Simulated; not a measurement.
# CaP₃: crystal structure

CaP₃ (space group P1̄, No. 2), a = 5.439 Å, b = 5.581 Å, c = 5.585 Å, α = 79.1°, β = 72.6° and γ = 72.7°. The picture shows the structure after relaxing cell and atoms with PBEsol.

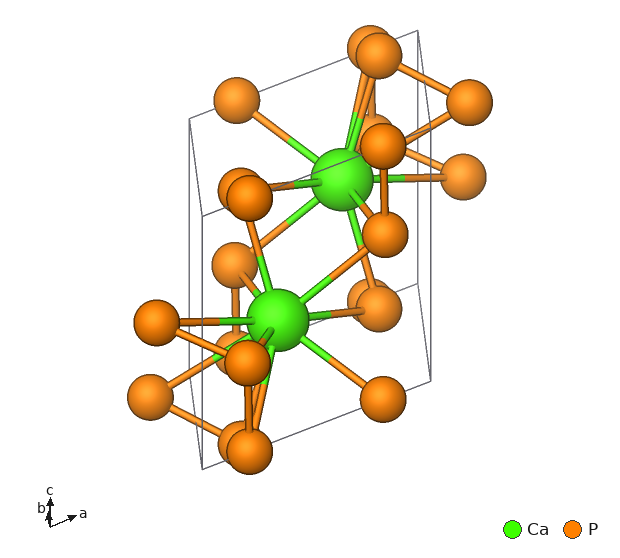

The frame is the conventional cell. Atoms beyond the cell are drawn where they complete the neighbours of those inside.

Each Ca has ten P neighbours, 2.86–3.35 Å away. The bonds link all atoms into one three-dimensional net.

The conventional cell holds 2 formula units in 153.5 Å³, which makes a density of 2.88 g/cm³. The run says nothing on whether this crystal structure is the stable one.

Measured cost: 2.2 min on 4 threads of Arm Neoverse V2, shared host (cell relaxation, PBEsol, CaP3, 8 atoms, k-mesh 7×8×7, cutoff 420 eV).
